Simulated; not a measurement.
# Single-point calculation, with input and output: CoSi$_{2}$

- system: CoSi$_{2}$ (Fm-3m, 3 atoms in the cell)
- method: DFT, PBE, plane waves, PAW, no spin polarisation

The structure derives from an entry of the Crystallography Open Database.

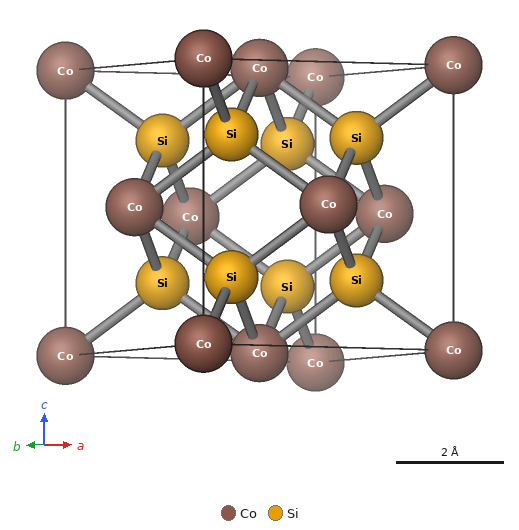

The structure as given in the input (ball-and-stick view of the cell 4 times as large as that of the calculation, set on its symmetry axes, seen at an oblique angle).

Input:
```yaml
crystal:
  lattice:
    - [0.0, 2.6814461052, 2.6814461052]
    - [2.6814461052, 0.0, 2.6814461052]
    - [2.6814461052, 2.6814461052, 0.0]
  atoms:
    - { symbol: Co, position: [0.0, 0.0, 0.0] }
    - { symbol: Si, position: [0.25, 0.25, 0.25] }
    - { symbol: Si, position: [0.75, 0.75, 0.75] }
basis:
  ecutwfc: 420
kpoints:
  mp_grid: { grid: [6, 6, 6] }
  band_path:
    path:
      - [[0.0, 0.0, 0.0], [0.5, 0.0, 0.5], [0.625, 0.25, 0.625]]
      - [[0.375, 0.375, 0.75], [0.0, 0.0, 0.0], [0.5, 0.5, 0.5], [0.5, 0.25, 0.75], [0.5, 0.0, 0.5]]
    npoints: 14
hamiltonian:
  xc: pbe
scf:
  occupations: { method: fermi_dirac, width: 0.15 }
  n_extra_bands: 7
output:
  forces: true
  stress: true
  eigenvalues: true
  populations: true
  dos: { projected: true, de: 0.02, nscf_kmesh: { grid: [9, 9, 9] } }
  bader: true
  write_density: true
  write_potential: true
  elf: true
  volumetric_format: npy
```

Machine: 1 thread of AMD EPYC (Zen 3), 189 GiB of memory available, shared host.

Run as:
```bash
dft run input.yaml --threads 1 --pin off --max-ram 2560MiB --backend cpu --events-out ev --progress --plain --runs-dir out
```

Log:
```
scf.n_extra_bands = 7 over 13 filled bands (N_el = 25.0): the run solves 20 bands
Engine: dft, x86_64-unknown-linux-gnu
Pseudopotentials: kind: paw
Pseudopotential: Co, paw, valence charge 17, recommended cutoff 420 eV (normal), Co.paw
Pseudopotential: Si, paw, valence charge 4, recommended cutoff 420 eV (normal), Si.paw
Functional definition: PBE
  parameter kappa = 0.804
  parameter beta = 0.06672455060314922
  exchange = pbe_x(kappa = kappa, mu = beta*pi^2/3)
  correlation = pbe_c(beta = beta)
Crystal: 3 atoms, lattice volume = 38.560 Å³
Basis set: ecut = 420 eV, 749 PW (Γ), exchange–correlation on 54×54×54 points (8 copies of the dense FFT grid, shifted against one another)
Bands: 20, of which v1, the nominal top of the filled ones, is band 13 counted from 1 (12 counted from 0)
Symmetry: 48 space group operations
Space group: Fm-3m (ITA 225), of the structure as read, at distance tolerance 3.4e-5 Å
k-points: 16 of 216
Non-local potential: Co, projectors of the file, l = 0: 3, l = 1: 2, l = 2: 3, l = 3: 1
Non-local potential: Si, projectors of the file, l = 0: 2, l = 1: 2, l = 2: 2
PAW form: soft (Blöchl's): semilocal exchange-correlation on the pseudo side does not see the compensation charge
PAW one-centre angular grid: Co, 590 points (default); XC on 64 Gauss nodes
PAW one-centre angular grid: Si, 110 points (default); XC on 64 Gauss nodes
Initial density: superposition of atomic densities (neutral atoms: chi_scale 0, normalization atom), corrected by the library's trained network
Initial wavefunctions: pseudopotential atomic-orbital guess
Functional: x = pbe(κ = 0.804, μ = 0.2195149727645171), c = pbe(β = 0.06672455060314922)
SCF iter   1: F=—  HF=-6399.211783 eV  |F-HF|=—  |Δ(HF+E_count)|=         —  Δρ=6.16e-3  dr2=1.53e-2  ethr=1.77e-3  ⟨swp⟩=4.9  Hψ=1588  notcnv=0
preconditioner: auto → Kerker (q_TF=auto, 2.538 Å⁻¹)  [metal: Δε(μ)=0.344 eV  Ē_g=10.107 eV  σ=0.150 eV  W_gap=0.46  n_scr=14 (ndim 8)  ℏωp=24.7 eV  f_vac=0.002  D(μ)=1.16/eV (n_scr^D=8)]
SCF iter   2: F=—  HF=-6399.211061 eV  |F-HF|=—  |Δ(HF+E_count)|=   7.22e-4  Δρ=3.51e-3  dr2=5.84e-3  ethr=6.11e-5  ⟨swp⟩=1.0  Hψ=448  notcnv=0
SCF iter   3: F=—  HF=-6399.210829 eV  |F-HF|=—  |Δ(HF+E_count)|=   2.32e-4  Δρ=1.23e-3  dr2=3.48e-4  ethr=2.34e-5  ⟨swp⟩=1.1  Hψ=311  notcnv=0
SCF iter   4: F=—  HF=-6399.210884 eV  |F-HF|=—  |Δ(HF+E_count)|=   5.50e-5  Δρ=1.11e-3  dr2=3.29e-4  ethr=1.39e-6  ⟨swp⟩=2.6  Hψ=465  notcnv=0
SCF iter   5: F=—  HF=-6399.210877 eV  |F-HF|=—  |Δ(HF+E_count)|=   6.74e-6  Δρ=4.55e-4  dr2=6.35e-5  ethr=1.32e-6  ⟨swp⟩=1.0  Hψ=308  notcnv=0
SCF iter   6: F=—  HF=-6399.210863 eV  |F-HF|=—  |Δ(HF+E_count)|=   1.42e-5  Δρ=2.51e-4  dr2=1.82e-5  ethr=2.54e-7  ⟨swp⟩=1.0  Hψ=308  notcnv=0
SCF iter   7: F=-6399.210862 eV  HF=-6399.210862 eV  |F-HF|=5.68e-8  |Δ(HF+E_count)|=   7.23e-7  Δρ=1.55e-5  dr2=7.45e-8  ethr=4.00e-10  ⟨swp⟩=10.5  Hψ=2065  notcnv=0
SCF 1 converged in 7 iterations: F = -6399.210862 eV  dr2 = 7.45e-8
  greatest PAW one-centre occupation: 1.000 electrons in one spin orbital (limit 2), on the Co atom at site 0 (counted from 0), in its partial waves of l = 0
NSCF: frozen V_eff on 86 k-points
NSCF: frozen V_eff on 35 k-points
SCF converged after 7 iterations
Free energy (F): -6399.210862 eV
Harris-Foulkes:  -6399.210862 eV  (|F-HF|=5.68e-8)
Internal energy: -6399.125334 eV  (E = F + TS)
E sigma→0 (E₀):  -6399.168098 eV
Entropy (-TS):   -0.085528 eV (-28.509 meV/atom)
Fermi energy:    12.899043 eV
--- Per-component energies (eV) ---
  E_band       = -285.413443
  E_kinetic    = 547.202323
  E_local      = -4100.522663  (includes V_loc(G=0)·N_el)
  E_nonlocal   = 501.290669
  E_hartree    = 1783.799838
  E_xc         = -273.979302
  E_vxc        = -305.092597  (∫ρ·V_xc dr)
  E_paw        = -2541.409566  (= ΣΔE_a)
  E_vpaw       = -495.909602  (= ΣTr[D̂ρ^β])
  E_aug_tail   = 0.000162  (compensation charges beyond the density's cutoff)
  E_ewald      = -2315.506796
  E_smearing   = -0.085528  (= −TS)
  E_closure    = -0.000000  (closes the sum)
  Σ components = -6399.210862   (vs F -6399.210862, Δ=0.00e0)
--- Forces (eV/Å), atoms counted from 1 ---
  atom   1  Co    -0.00000000     0.00000000    -0.00000000
  atom   2  Si     0.00000000     0.00000000    -0.00000000
  atom   3  Si     0.00000000     0.00000000    -0.00000000
  max |Σ_I F_I| component: 5.55e-17 eV/Å
--- Stress (GPa, compression-positive) ---
        0.001050      -0.000000      -0.000000
       -0.000000       0.001050       0.000000
        0.000000       0.000000       0.001050
  P = ⅓ Tr σ = 0.0011 GPa (0.011 kbar)
--- Band table (eV; the first three rows and the last of 16) ---
  k-point 0: bands = ["-81.9250", "-45.2399", "-45.2399", "-45.2399", "-0.2876", "8.7542", "8.7542", "8.7542", "10.9290", "10.9290", "13.5415", "16.2425", "16.2425", "16.2425", "16.2444", "16.2444", "16.2444", "18.4662", "18.4662", "18.4662"]
  k-point 1: bands = ["-81.9251", "-45.2405", "-45.2400", "-45.2400", "0.1316", "7.7881", "8.8954", "8.8954", "10.8269", "10.8269", "12.9944", "14.5824", "14.7617", "14.7617", "17.1424", "17.1424", "17.8345", "18.3778", "18.3778", "19.1070"]
  k-point 2: bands = ["-81.9250", "-45.2417", "-45.2402", "-45.2402", "1.3543", "5.6613", "9.1590", "9.1590", "10.8534", "10.8534", "11.2227", "13.2728", "13.2728", "15.3985", "16.4433", "16.4433", "17.1615", "20.7831", "20.7831", "21.5039"]
  k-point 15: bands = ["-81.9250", "-45.2419", "-45.2411", "-45.2408", "4.2029", "5.3710", "6.1651", "7.6626", "10.0936", "10.7642", "10.8837", "11.3657", "11.9943", "15.2649", "17.2229", "18.0618", "21.2676", "22.2893", "23.6004", "24.6088"]
--- Löwdin populations: 3 sites ---
  site symbol       q [e]
     0     Co     16.7157
     1     Si      3.9714
     2     Si      3.9714
  spilling = 0.013657 (of n_electrons = 25.000000)
--- Bader charges: 3 sites ---
  site symbol  charge [e]  shift [e]
     0     Co     -0.9590     0.0009
     1     Si      0.4795     0.0004
     2     Si      0.4795     0.0004
  estimated error of the sums over rays = 8.6e-4 e
```

Summary:

```json
{"quantity": "outcome", "value": "converged"}
{"quantity": "space group (tolerance 0.01 Å)", "value": "Fm-3m (225)"}
{"quantity": "electrons treated", "value": "25"}
{"quantity": "free energy", "value": "−6399.2109 eV"}
{"quantity": "Fermi energy", "value": "12.899 eV"}
{"quantity": "gap on the k-point mesh", "value": "none (metallic)"}
{"quantity": "pressure", "value": "0.00 GPa"}
{"quantity": "largest force (length of the vector)", "value": "under 0.001 eV/Å"}
{"quantity": "wall time", "value": "80 s"}
{"quantity": "peak memory", "value": "0.32 GiB"}
```

These settings are looser than, or depart from, a standard set-up, so the numbers are not reference values for this system. Results for this metal are sensitive to the k-point mesh. The run has no spin polarisation, so a magnetic state may lie lower.
